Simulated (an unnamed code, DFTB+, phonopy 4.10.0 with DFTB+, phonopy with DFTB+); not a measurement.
# B2W (P6/mmm): a ladder of cost for phonons, part 2 of 3

What does a cheap method lose on the vibrations of B2W (P6/mmm)?

unnamed code; DFT PBE, scalar-relativistic, plane waves, PAW (first level; the others are named where they enter).

So far. Step 2 (A first look): No gap opens on this mesh, so smearing is kept; the start stands at 38 GPa. Step 5 (Tight relaxation): The pressure is down to 2.4e-4 GPa, small enough for phonons. The relaxed cell has a = 3.021, c = 3.363 Å (conventional setting).

## Step 6: Linear response in the unnamed code

Linear response needs no supercell and no finite shift, so it serves as the reference.

input.yaml reads:

```yaml
crystal:
  lattice:
    - [3.0210689164, 0.0, 0.0]
    - [-1.5105344582, 2.6163224282, 0.0]
    - [0.0, 0.0, 3.3628147836]
  atoms:
    - { symbol: B, position: [0.3333333333, 0.6666666667, 0.5] }
    - { symbol: B, position: [0.6666666667, 0.3333333333, 0.5] }
    - { symbol: W, position: [0.0, 0.0, 0.0] }
kpoints:
  mp_grid: { grid: [15, 15, 12] }
hamiltonian:
  xc: pbe
scf:
  occupations: { method: methfessel_paxton, width: 0.15 }
output:
  eigenvalues: true
phonons:
  method: dfpt
  qmesh: [3, 3, 3]
  temperatures: { t_max: 1000, t_step: 50 }
  qpath:
    path:
      - [[0.0, 0.0, 0.0], [0.5, 0.0, 0.0], [0.33333333, 0.33333333, 0.0], [0.0, 0.0, 0.0], [0.0, 0.0, 0.5], [0.5, 0.0, 0.5], [0.33333333, 0.33333333, 0.5], [0.0, 0.0, 0.5]]
      - [[0.5, 0.0, 0.5], [0.5, 0.0, 0.0]]
      - [[0.33333333, 0.33333333, 0.5], [0.33333333, 0.33333333, 0.0]]
    npoints: 12
```

Launch:

```
dft run input.yaml --threads 2 --pin off --max-ram 5120MiB --backend cpu --events-out ev --progress --plain --runs-dir out
```

Numbers of over 12 decimals in the logs are rounded to 6 here.

The log of the run:

```text
Warning: phonons: the dynamical matrix that this run interpolates holds no multipole term above the dipole-dipole one, and a site of this crystal is no centre of inversion, so its interpolated transverse optical and acoustic branches and sound speeds can stay off near Gamma, and the density of states and the thermodynamics with them. What a run solves at a wave vector of phonons.qpoints, Gamma apart, where the deck admits one, is free of this, and under fd what a larger phonons.supercell samples
[...]
Crystal: 3 atoms, lattice volume = 26.580 Å³
Basis set: ecut = 420 eV, 527 PW (Γ), exchange–correlation on 48×48×48 points (8 copies of the dense FFT grid, shifted against one another)
Bands: 14, of which v1, the nominal top of the filled ones, is band 10 counted from 1 (9 counted from 0)
Symmetry: 24 space group operations
k-points: 189 of 2700
[...]
SCF iter   1: F=—  HF=-10696.899081 eV  |F-HF|=—  |Δ(HF+E_count)|=         —  Δρ=4.39e-3  dr2=6.75e-3  ethr=1.77e-3  ⟨swp⟩=5.0  Hψ=13699  notcnv=0
[...]
SCF iter   7: F=-10696.897803 eV  HF=-10696.897803 eV  |F-HF|=1.82e-12  |Δ(HF+E_count)|=  8.91e-11  S|Δr|=    0.00e0  Δρ=1.08e-7  dr2=2.75e-12  ethr=1.00e-12  ⟨swp⟩=6.4  Hψ=11994  notcnv=0
[...]
SCF 1 converged in 7 iterations: F = -10696.897803 eV  dr2 = 2.75e-12
[...]
SCF iter   1: F=—  HF=-10696.897802 eV  |F-HF|=—  |Δ(HF+E_count)|=         —  Δρ=2.53e-7  dr2=2.43e-11  ethr=1.46e-8  ⟨swp⟩=3.6  Hψ=21656  notcnv=0
eigensolver tolerance schedule: the retry pair's looser diagonalisation over-reported the residual by 119760.08 of it (diagonalisation noise at 1.29 of the residual, at the tolerance the schedule requests for it); recorded, not acted on — ethr = c·dr2/N_el stays at c = 1.0e-1
[...]
SCF iter   2: F=—  HF=-10696.897803 eV  |F-HF|=—  |Δ(HF+E_count)|=   6.98e-7  S|Δr|=    0.00e0  Δρ=1.44e-7  dr2=5.84e-12  ethr=1.00e-12  ⟨swp⟩=3.1  Hψ=12004  notcnv=0
SCF iter   3: F=-10696.897803 eV  HF=-10696.897803 eV  |F-HF|=5.46e-12  |Δ(HF+E_count)|=  3.64e-12  S|Δr|=    0.00e0  Δρ=8.73e-8  dr2=1.95e-12  ethr=1.00e-12  ⟨swp⟩=1.0  Hψ=6048  notcnv=0
SCF 2 converged in 3 iterations: F = -10696.897803 eV  dr2 = 1.95e-12
phonons: the bands overlap, so this run is a metal and interpolates without the dipole-dipole term. If the crystal is really an insulator or semiconductor, its LO-TO splitting is missing
NSCF: frozen V_eff on 189 k-points
[...]
DFPT response loops at q = (0, 0, 0) (fractional): preconditioner auto → Kerker (q_TF=auto, 2.602 Å⁻¹) (partly filled bands, converged f_vac=0.000); β = 1.00, the filter's whole step (`scf.mixing.beta` (0.50) is not read by the response loops under this deck's `scf.mixing.preconditioner`; to damp them name `kerker` or `kerker_dos`, under which they read `scf.mixing.beta`, and type it under 1.00, their step now; both keys bind the ground state too); Broyden in place of MSR1
[...]
SCF converged after 7 iterations
[...]
Free energy (F): -10696.897803 eV
[...]
Internal energy: -10696.897279 eV  (E = F + TS)
E sigma→0 (E₀):  -10696.897672 eV
Entropy (-TS):   -0.000524 eV (-0.175 meV/atom)
Fermi energy:    20.380308 eV
[...]
--- Band table (eV; the first three rows and the last of 189) ---
  k-point 0: bands = [... 6 lower, 15.5753, 15.5753, 16.0077, 20.8789, 20.8789, 22.7168, 22.7168, 24.6067]
  k-point 1: bands = [... 6 lower, 15.6531, 15.6531, 16.4844, 20.5261, 20.5261, 22.4886, 22.4886, 25.1376]
  k-point 2: bands = [... 6 lower, 15.8856, 15.8856, 17.2488, 19.8239, 19.8239, 21.8749, 21.8749, 25.2521]
  k-point 188: bands = [... 6 lower, 13.1337, 15.0325, 15.0325, 21.5343, 23.5418, 24.4691, 24.4691, 24.9020]
--- Phonons (Γ-DFPT): 4 representative perturbations + reference (Σ response iterations 12) ---
  ASR residual: 4.763e-5 → 0.000e0 eV/Å²; symmetrization residual: 7.434e-7 eV/Å²
  ASR residual per site (eV/Å²): 4.05e-5 4.05e-5 4.76e-5
  Γ frequencies (cm⁻¹): 0.00 0.00 0.00 178.48 178.48 426.36 498.71 833.41 833.41
--- Phonons (arbitrary-q DFPT): 6 irreducible q on the 3×3×3 mesh ---
  q = [0.0000, 0.0000, 0.0000] (star 1, of the zone-centre solve; hermiticity 1.03e-7, symmetrization 1.12e-13): -0.00 -0.00 0.00 178.48 178.48 426.36 498.71 833.41 833.41
  q = [0.0000, 0.0000, 0.3333] (star 2, 4 solved perturbations in 2184 linear systems a pass and spin channel, the states on 768 of 2700 k-point pairs; hermiticity 9.13e-8, symmetrization 4.53e-11): -59.52 -59.52 69.84 348.66 348.66 429.40 516.78 810.75 810.75
  q = [0.0000, 0.3333, 0.0000] (star 6, 6 solved perturbations on 840 of 2700 k-point pairs; hermiticity 9.53e-8, symmetrization 5.08e-12): 50.74 97.78 115.38 402.31 408.84 459.12 596.79 789.43 820.89
[...]
sum rule: each row above includes the acoustic sum rule's correction from the zone centre's row sums; it moved no ω² by more than (1.01 cm⁻¹)²
  mesh force constants: q→R imaginary residual 1.19e-16; ASR residual 4.763e-5 → 0.000e0 eV/Å²; symmetrization residual 7.105e-15 eV/Å²
  interpolated dispersion: 111 rows × 9 modes
  density of states and harmonic sums: on the 24×24×18 q-mesh, interpolated from the force constants of a 3×3×3 supercell (no non-analytic term)
  largest difference from the sums on the solved wave vectors: F 2.20e-2 eV, S 2.57e-5 and C_V 4.58e-6 eV/K
  zero-point energy: 0.229595 eV/cell   skipped modes (ω ≤ 0): 556, of them read as no rigid motion or as one in doubt: 553 (8.821e-1 modes/cell left out, lowest -91.17 cm⁻¹)   left out of the sums: 9.80e-2 of the cell's modes: C_V's classical limit lies that fraction below 3 k_B per atom; for a crystal, a wire or a layer, F and S can be off by more, and a phonons.interpolated_qmesh denser along its periods is the remedy for the sampling
```

Elapsed: 4.7 min, on 2 threads of Intel Xeon Platinum 8488C (Sapphire Rapids), shared host; peak memory 1.6 GiB.

Numbers from this step:

```yaml
sum_rule_residual_before_enforcement: 4.76e-5 eV/Å²
lowest_frequency_on_the_path: -91.17 cm⁻¹
share_of_modes_beyond_3i_cm_minus1_on_the_dense_interpolated_mesh: 0.0981
highest_optical_zone_centre_mode_no_lo_to_term: 833.4 cm⁻¹
lowest_optical_zone_centre_mode: 178.5 cm⁻¹
lowest_mode_on_the_q_mesh_acoustic_ones_at_the_zone_centre_apart: -91.17 cm⁻¹
```

Frequencies (cm⁻¹) at each irreducible wavevector; negative means imaginary. Frequencies by wavevector:

| q (fractions) | star | mode 1 | mode 2 | mode 3 | mode 4 | mode 5 | mode 6 | mode 7 | mode 8 | mode 9 |
| --- | --- | --- | --- | --- | --- | --- | --- | --- | --- | --- |
| 0 0 0 | 1 | 0 | 0 | 0 | 178.5 | 178.5 | 426.4 | 498.7 | 833.4 | 833.4 |
| 0 0 0.3333 | 2 | -59.52 | -59.52 | 69.84 | 348.7 | 348.7 | 429.4 | 516.8 | 810.8 | 810.8 |
| 0 0.3333 0 | 6 | 50.74 | 97.78 | 115.4 | 402.3 | 408.8 | 459.1 | 596.8 | 789.4 | 820.9 |
| 0 0.3333 0.3333 | 12 | -42.82 | 52.19 | 91.17 | 380.4 | 449.2 | 486.5 | 593.2 | 826.7 | 831.1 |
| 0.3333 0.3333 0 | 2 | -91.17 | 98.78 | 98.78 | 437 | 437 | 505.1 | 729.9 | 729.9 | 868.6 |
| 0.3333 0.3333 0.3333 | 4 | -48.62 | 92.15 | 92.15 | 481.1 | 481.1 | 553.1 | 688 | 688 | 827.4 |

No LO-TO term; unit eigenvectors of the mass-weighted matrix. Modes at Γ, with each element's share of the kinetic energy:

| mode | frequency (cm⁻¹) | B % | W % |
| --- | --- | --- | --- |
| 1 | 0.0 | 11 | 89 |
| 2 | 0.0 | 11 | 89 |
| 3 | 0.0 | 11 | 89 |
| 4 | 178.5 | 89 | 11 |
| 5 | 178.5 | 89 | 11 |
| 6 | 426.4 | 89 | 11 |
| 7 | 498.7 | 100 | 0 |
| 8 | 833.4 | 100 | 0 |
| 9 | 833.4 | 100 | 0 |

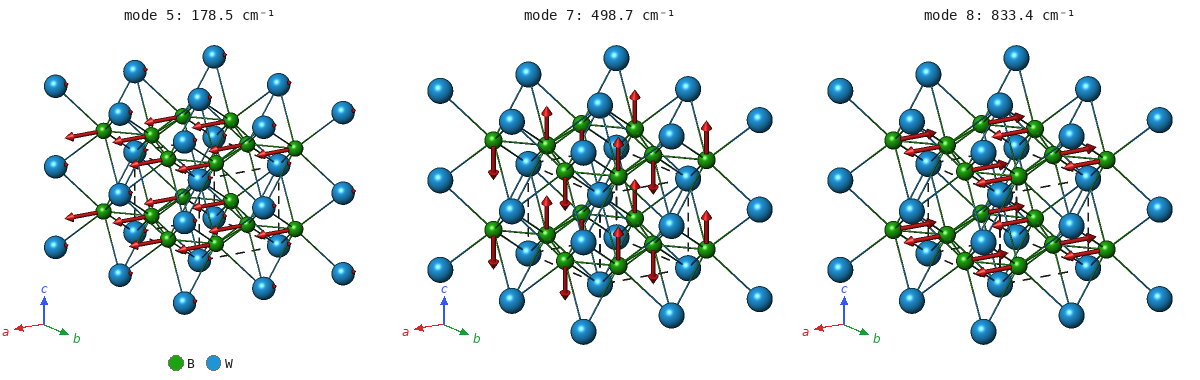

Displacement patterns of modes 5, 7 and 8 at Γ; arrows are exaggerated. 2×2×2 cells are drawn. Some periodic images of atoms are drawn too.

The lowest mode on the 3×3×3 mesh, acoustic ones at Γ apart, is imaginary, 91i cm⁻¹.

## Step 7: Displaced cells, DFTB+ GFN1-xTB

Moving one atom of a 3×3×3 supercell by 0.01 Å and reading all forces gives a row of force constants; symmetry keeps the number of cells small. Extended tight binding keeps a minimal basis and fitted matrix elements, to save cost against DFT; its parameters were fitted to molecules.

This step: GFN1-xTB tight binding, periodic (DFTB+ 25.1).

forces.py reads:

```python
import os
import numpy as np
from ase.io import read, write
from ase.units import Rydberg
from ase.calculators.dftb import Dftb
from glob import glob

def calculator(label):
    return Dftb(label=label, directory=label, kpts={'size': (5, 5, 4), 'gamma': True}, Hamiltonian_='xTB', Hamiltonian_Method='GFN1-xTB', Hamiltonian_SCCTolerance=1e-8, Hamiltonian_MaxSCCIterations=200, Hamiltonian_Filling='Fermi { Temperature [K] = 1160 }', Hamiltonian_Mixer='Broyden { MixingParameter = 0.1 }')

forces = []
for name in sorted(glob('POSCAR-*')):
    atoms = read(name, format='vasp')
    atoms.calc = calculator(name.replace('POSCAR', 'disp'))
    forces.append(atoms.get_forces())
    print(name, 'energy', round(atoms.get_potential_energy(), 6), 'eV  largest force', round(float(abs(forces[-1]).max()), 5), 'eV/A', flush=True)
np.save('forces.npy', np.array(forces))
```

POSCAR reads:

```
B  W 
 1.0000000000000000
     3.0210689163677262    0.0000000000000000    0.0000000000000000
    -1.5105344581838631    2.6163224281579764    0.0000000000000000
     0.0000000000000000    0.0000000000000000    3.3628147836459097
 B   W  
   2   1
Direct
  0.3333333333333333  0.6666666666666665  0.5000000000000000
  0.6666666666666665  0.3333333333333333  0.5000000000000000
 -0.0000000000000000 -0.0000000000000000  0.0000000000000000
```

displace.py reads:

```python
import phonopy
from phonopy.interface.calculator import read_crystal_structure, write_supercells_with_displacements
cell, info = read_crystal_structure('POSCAR', interface_mode='vasp')
ph = phonopy.Phonopy(cell, supercell_matrix=[3, 3, 3], primitive_matrix='P')
ph.generate_displacements(distance=0.01)
write_supercells_with_displacements('vasp', ph.supercell, ph.supercells_with_displacements)
ph.save('phonopy_disp.yaml')
print(len(ph.supercells_with_displacements), 'displaced supercells of', len(ph.supercell), 'atoms')
```

Launch:

```
python displace.py
OMP_NUM_THREADS=2 python forces.py
```

The log of the run:

```text
POSCAR-001 energy -3726.95762 eV  largest force 0.0939 eV/A
POSCAR-002 energy -3726.957883 eV  largest force 0.06754 eV/A
```

The largest force components lie between 0.068 and 0.094 eV/Å.

## Step 8: From forces to phonons, DFTB+ GFN1-xTB

Forces over shifts give the constants, symmetry fills in the rest, and the drift of the forces is removed so that the acoustic modes vanish at Γ. Only wavevectors that fit the supercell are exact.

phonons.py reads:

```python
import numpy as np
import phonopy

ph = phonopy.load('phonopy_disp.yaml', produce_fc=False, is_nac=False)
f = np.load('forces.npy')
ph.forces = f - f.mean(axis=1, keepdims=True)
ph.produce_force_constants()
ph.symmetrize_force_constants()
ph.run_mesh([3, 3, 3], is_gamma_center=True)
m = ph.get_mesh_dict()
for q, w, x in zip(m['qpoints'], m['weights'], m['frequencies']):
    print('q', np.round(q, 4), 'weight', w, 'THz', np.round(x, 3))
ph.run_mesh([15, 15, 15], is_gamma_center=True)
ph.run_thermal_properties(temperatures=[100, 300], cutoff_frequency=0.05)
for t, F, S, C in zip(*ph.thermal_properties.thermal_properties):
    print(f'T {t:.0f} K  F {F:.3f} kJ/mol  S {S:.3f} J/K/mol  Cv {C:.3f} J/K/mol')
```

Launch:

```
python phonons.py
```

The log of the run:

```text
<dir> DeprecationWarning: get_mesh_dict() is deprecated. Use the mesh property to access the Mesh result object; its qpoints, weights, frequencies, eigenvectors, and group_velocities attributes replace the dict keys.
  m = ph.get_mesh_dict()
q [0. 0. 0.] weight 1 THz [-0.     0.     0.     6.455  6.455 13.324 15.786 23.061 23.061]
q [0.3333 0.     0.    ] weight 6 THz [ 1.795  2.382  2.44  10.472 12.853 14.289 15.081 20.976 22.183]
q [0.3333 0.3333 0.    ] weight 2 THz [-1.654 -1.654  2.641 12.429 13.399 13.399 19.628 19.628 22.314]
q [0.     0.     0.3333] weight 2 THz [-1.818 -1.818  3.53   8.191  8.191 11.499 16.183 22.273 22.273]
q [0.3333 0.     0.3333] weight 12 THz [-2.216 -2.103 -1.021  9.15  12.682 15.216 15.807 21.743 22.264]
q [0.3333 0.3333 0.3333] weight 4 THz [-2.256 -2.256 -1.502 14.132 15.273 15.273 17.79  17.79  21.833]
T 100 K  F 18.946 kJ/mol  S 15.542 J/K/mol  Cv 13.055 J/K/mol
T 300 K  F 13.114 kJ/mol  S 42.978 J/K/mol  Cv 40.078 J/K/mol
```

Numbers from this step:

| Quantity | Value |
| --- | --- |
| share of modes beyond 3i cm⁻¹ on the dense interpolated mesh | 0.1971 |
| lowest frequency on the path | -98.91 cm⁻¹ |
| highest optical zone-centre mode (no LO-TO term) | 769.2 cm⁻¹ |
| lowest optical zone-centre mode | 215.3 cm⁻¹ |
| lowest mode on the q mesh (acoustic ones at the zone centre apart) | -75.26 cm⁻¹ |

No LO-TO term; unit eigenvectors of the mass-weighted matrix. The modes at Γ (shares of kinetic energy by element, %):

| mode | frequency (cm⁻¹) | B % | W % |
| --- | --- | --- | --- |
| 1 | 0.0 | 11 | 89 |
| 2 | 0.0 | 11 | 89 |
| 3 | 0.0 | 11 | 89 |
| 4 | 215.3 | 89 | 11 |
| 5 | 215.3 | 89 | 11 |
| 6 | 444.5 | 100 | 0 |
| 7 | 526.6 | 89 | 11 |
| 8 | 769.2 | 100 | 0 |
| 9 | 769.2 | 100 | 0 |

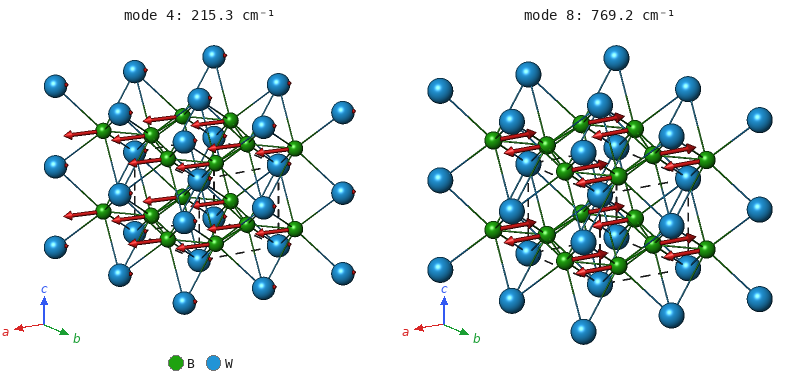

Displacement patterns of modes 4 and 8 at Γ; arrows are exaggerated. 2×2×2 cells are drawn. Some periodic images of atoms are drawn too.

Frequencies (cm⁻¹) at each irreducible wavevector; negative means imaginary. Frequencies by wavevector:

| q (fractions) | star | mode 1 | mode 2 | mode 3 | mode 4 | mode 5 | mode 6 | mode 7 | mode 8 | mode 9 |
| --- | --- | --- | --- | --- | --- | --- | --- | --- | --- | --- |
| 0 0 0 | 1 | 0 | 0 | 0 | 215.3 | 215.3 | 444.5 | 526.5 | 769.2 | 769.2 |
| 0.3333 0 0 | 6 | 59.88 | 79.46 | 81.4 | 349.3 | 428.7 | 476.6 | 503.1 | 699.7 | 740 |
| 0.3333 0.3333 0 | 2 | -55.18 | -55.18 | 88.11 | 414.6 | 446.9 | 446.9 | 654.7 | 654.7 | 744.3 |
| 0 0 0.3333 | 2 | -60.63 | -60.63 | 117.8 | 273.2 | 273.2 | 383.6 | 539.8 | 742.9 | 742.9 |
| 0.3333 0 0.3333 | 12 | -73.92 | -70.15 | -34.06 | 305.2 | 423 | 507.6 | 527.2 | 725.2 | 742.6 |
| 0.3333 0.3333 0.3333 | 4 | -75.26 | -75.26 | -50.11 | 471.4 | 509.5 | 509.5 | 593.4 | 593.4 | 728.3 |

Phonopy, no LO-TO term. Phonon branches along the path, in cm⁻¹:

| point | branch 1 | branch 2 | branch 3 | branch 4 | branch 5 | branch 6 | branch 7 | branch 8 | branch 9 |
| --- | --- | --- | --- | --- | --- | --- | --- | --- | --- |
| Γ | 0 | 0 | 0 | 215 | 215 | 444 | 527 | 769 | 769 |
| M | 49 | 67 | 84 | 385 | 414 | 474 | 595 | 663 | 739 |
| K | -55 | -55 | 88 | 415 | 447 | 447 | 655 | 655 | 744 |
| Γ | 0 | 0 | 0 | 215 | 215 | 444 | 527 | 769 | 769 |
| A | -78 | -78 | 112 | 292 | 292 | 361 | 550 | 734 | 734 |
| L | -99 | -79 | -78 | 282 | 487 | 514 | 635 | 663 | 736 |
| H | -79 | -71 | -71 | 489 | 532 | 532 | 568 | 568 | 723 |
| A | -78 | -78 | 112 | 292 | 292 | 361 | 550 | 734 | 734 |
| jump to L | -99 | -79 | -78 | 282 | 487 | 514 | 635 | 663 | 736 |
| M | 49 | 67 | 84 | 385 | 414 | 474 | 595 | 663 | 739 |
| jump to H | -79 | -71 | -71 | 489 | 532 | 532 | 568 | 568 | 723 |
| K | -55 | -55 | 88 | 415 | 447 | 447 | 655 | 655 | 744 |

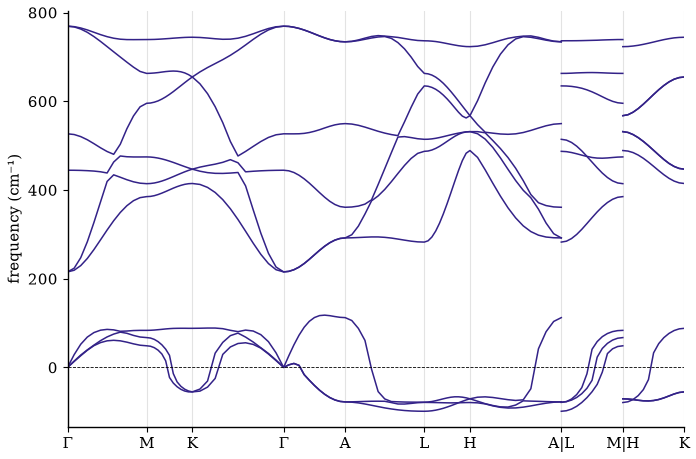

Phonon branches along the path.

The phonon density of states has structure finer than the step of the table below, so its rows give means over 50 cm⁻¹, whole bins alone (the curve runs from -108 to 802 cm⁻¹). Peaks (cm⁻¹: height): B 475.9: 0.0225, 739.3: 0.0585; W -73.9: 0.0371, 80.8: 0.0193.

Phonopy on the run's constants, 21x21x17 mesh, Gaussian sigma 6.5 cm-1. The phonon density of states by wavenumber; means over each step; values in 1/cm⁻¹/cell:

| wavenumber (cm⁻¹) | B | W |
| --- | --- | --- |
| -50 | 6.9e-4 | 0.0214 |
| 0 | 1.4e-4 | 0.00465 |
| 50 | 5.1e-4 | 0.0153 |
| 100 | 1.6e-4 | 0.00612 |
| 150 | 0 | 4.0e-6 |
| 200 | 9.1e-5 | 8.0e-6 |
| 250 | 0.00162 | 6.8e-5 |
| 300 | 0.00801 | 9.8e-5 |
| 350 | 0.00801 | 1.2e-4 |
| 400 | 0.0105 | 1.3e-4 |
| 450 | 0.0171 | 2.6e-4 |
| 500 | 0.0196 | 6.9e-4 |
| 550 | 0.00753 | 1.6e-4 |
| 600 | 0.00576 | 5.2e-5 |
| 650 | 0.00529 | 4.4e-5 |
| 700 | 0.00894 | 5.5e-5 |
| 750 | 0.0256 | 9.7e-5 |

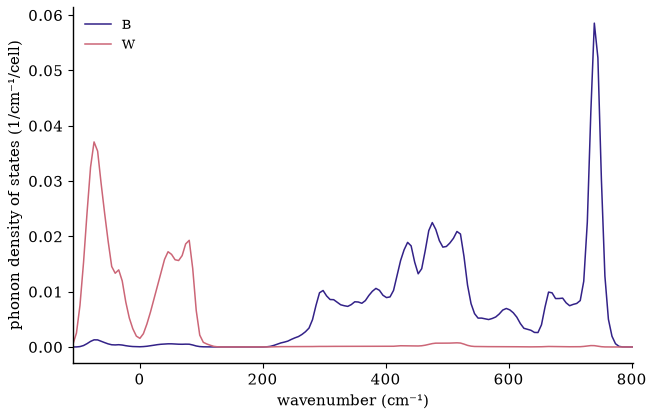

Phonon density of states, plotted against wavenumber.

The thermal lines of the log leave the imaginary modes out and are not taken as results.

The top of the spectrum, reached at another wavevector, goes from 869 cm⁻¹ in the first level to 769 cm⁻¹ in the same cell, which was relaxed with PBE and not with GFN1-xTB.

## Step 9: Side by side: unnamed-code PBE and DFTB+ GFN1-xTB

Modes are matched by rank at each shared wavevector, so modes of unlike symmetry can be paired where their order differs.

Worked out from the results:

- root-mean-square difference: 71.71 cm⁻¹
- largest difference: 167.4 cm⁻¹
- root-mean-square difference on the path: 74 cm⁻¹
- largest difference on the path: 181.2 cm⁻¹

The 12 of 51 modes that differ most. Frequencies side by side:

| q (reciprocal lattice) | mode | unnamed-code PBE (cm⁻¹) | DFTB+ GFN1-xTB (cm⁻¹) |
| --- | --- | --- | --- |
| 0 0.3333 0 | 7 | 596.8 | 503.1 |
| 0 0.3333 0 | 8 | 789.4 | 699.7 |
| 0 0.3333 0.3333 | 2 | 52.19 | -70.15 |
| 0 0.3333 0.3333 | 3 | 91.17 | -34.06 |
| 0 0.3333 0.3333 | 8 | 826.7 | 725.2 |
| 0.3333 0.3333 0 | 2 | 98.78 | -55.18 |
| 0.3333 0.3333 0 | 9 | 868.6 | 744.3 |
| 0.3333 0.3333 0.3333 | 2 | 92.15 | -75.26 |
| 0.3333 0.3333 0.3333 | 3 | 92.15 | -50.11 |
| 0.3333 0.3333 0.3333 | 7 | 688 | 593.4 |
| 0.3333 0.3333 0.3333 | 8 | 688 | 593.4 |
| 0.3333 0.3333 0.3333 | 9 | 827.4 | 728.3 |

(Part 2 of 3 ends here.)

[Host names and launcher messages were left out of these logs when they were recorded.]

[Logs are printed without paths, hosts, clocks, repeated set-up lines and the standing remarks that a program may print on its own settings, such as how far it seeks lower states.]

[Hosts, paths, dates, database ids (printed as entryN), source tags and the programs' standing remarks are cut or masked in the printed files.]
